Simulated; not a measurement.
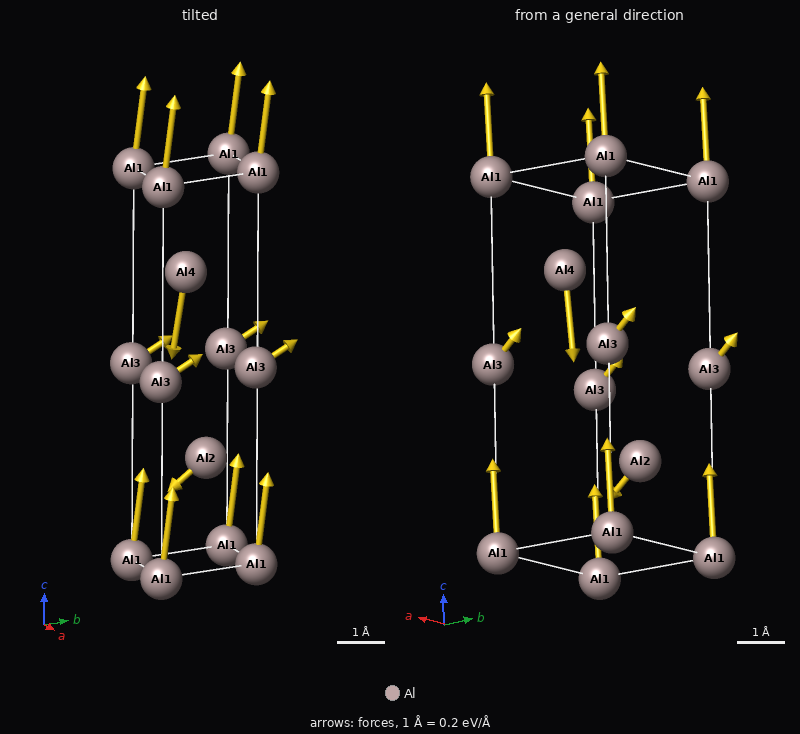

View slightly off an axis and from a general direction, drawn as a spheres-only model. Thin lines show the simulation cell, with boundary atoms drawn in all their periodic places. The arrows are the computed forces on the atoms.

System: Al. All computed values are from the program, DFT PBE, scalar-relativistic, plane waves, PAW. Settings: plane waves up to 420 eV, k-points on a 16×16×4 grid, Gaussian smearing of 0.1 eV, no spin polarisation.

Could this be the end point of a relaxation?

Answer. No. The atoms still feel forces of up to about 0.33 eV/Å, far above a usual threshold of 0.01 to 0.03 eV/Å.

Origin of the cell: a structure listed in the Materials Project. The cell was then strained or its atoms displaced on purpose. It went into a calculation with the program.

Cost: the PBE single point behind this (4 atoms in its input) took 24 s of wall time on one thread (processor not recorded). The program was a development build.
